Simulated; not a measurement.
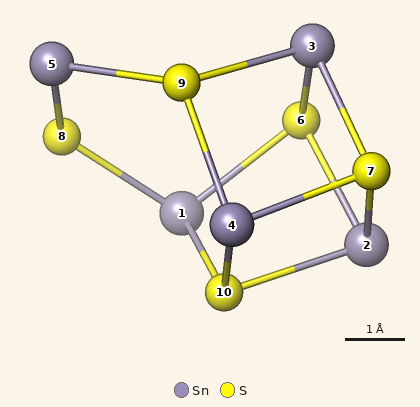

**Figure 1.** The input geometry (ball-and-stick view, seen at a tilt; atoms are numbered from 1 in the order of the input). Sticks mark near contacts.

Sn5S5: single-point calculation

System: Sn5S5, multiplicity 3.
Method: UKS r2SCAN-D4/def2-SVP.

The geometry comes from this level: PBE0-D4/def2-SVP.

### Input
```yaml
crystal:
  periodic: [false, false, false]
  atoms:
    - {symbol: Sn, position_ang: [1.034643, 2.208042, -0.766868]}
    - {symbol: Sn, position_ang: [-1.469284, 0.309832, -2.433880]}
    - {symbol: Sn, position_ang: [0.538817, -2.292047, -0.712016]}
    - {symbol: Sn, position_ang: [-2.139207, -0.387555, 1.148809]}
    - {symbol: Sn, position_ang: [1.975836, -0.013734, 2.848710]}
    - {symbol: S, position_ang: [1.089321, -0.118606, -1.990074]}
    - {symbol: S, position_ang: [-2.022732, -1.827992, -1.041444]}
    - {symbol: S, position_ang: [2.289259, 1.859147, 1.402154]}
    - {symbol: S, position_ang: [0.188055, -1.446731, 1.749898]}
    - {symbol: S, position_ang: [-1.484707, 1.709654, -0.205289]}
basis:
  gaussian: {orbitals: def2-SVP, initial_orbitals: start.molden}
magnetization: {spin_polarized: true, initial_magnetization: 2}
hamiltonian: {xc: r2scan, dispersion: d4}
scf: {omitted_lower_state_checks: [starts]}
output: {orbitals: {seedname: orbitals}}
```

Machine: 4 threads of Arm Neoverse V2, 23 GiB of memory available, shared host.

Launched with:
```bash
dft run in.yaml --threads 4 --pin off --events-out ev --progress --plain --max-ram 6963MiB
```

### Log
```
Functional definition: r2SCAN
  name "r2SCAN"
  cite "Furness, Kaplan, Ning, Perdew & Sun, J. Phys. Chem. Lett. 11, 8208 (2020) doi:10.1021/acs.jpclett.0c02405"
  cite "Furness, Kaplan, Ning, Perdew & Sun, J. Phys. Chem. Lett. 11, 9248 (2020) doi:10.1021/acs.jpclett.0c03077"
  parent r2scan
  parameter k0 = 0.174
  parameter k1 = 0.065
  parameter a1 = 4.9479
  exchange = r2scan_x(k0 = k0, k1 = k1, a1 = a1)
  correlation = r2scan_c
these checks for a lower state are left out or cut short: starts
2480 factors; their error is unknown
mean field evaluation 1: about -83335.1868 eV, gradient 4.6e0 eV
mean field evaluation 2: about -83335.2805 eV, gradient 1.3e-1 eV
mean field evaluation 4: about -83335.1719 eV, gradient 2.5e-2 eV
mean field evaluation 8: about -83335.1719 eV, gradient 1.7e-5 eV
mean field -83335.17194802 eV, -3062.5110824814 hartree, gradient 1.7e-5 eV, S^2 2.008513; 0 other end points of the search recorded, 0 dependent functions left out
reference -83335.17196740 eV, -3062.5110831937 hartree; 96, 94 occupied and 124, 126 virtual orbitals, 2480 factors
Total energy: -83335.46106766 eV, -3062.5217074321 hartree
Checks for a lower state left out: starts
```

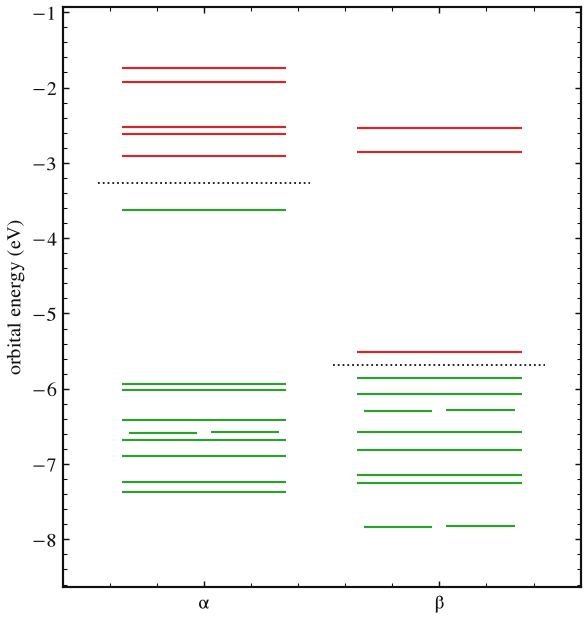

**Figure 2.** Orbital energies near the frontier for α and β spins; the dotted line parts filled from empty levels, and levels within 0.02 eV of each other stand side by side. α: highest filled −3.62 eV, lowest empty −2.91 eV, 0.71 eV apart; β: highest filled −5.85 eV, lowest empty −5.52 eV, 0.33 eV apart.

### Results in brief

```csv
quantity,value
outcome,converged
total energy,−83335.4611 eV
mean-field energy,−83335.1720 eV
dispersion energy,−0.2891 eV
⟨S²⟩,2.009
SCF solution under orbital rotations,stable
HOMO (either spin),−3.62 eV
LUMO (either spin),−5.52 eV
wall time,32 s (CPU time 2.1 min)
peak memory,0.76 GiB
```
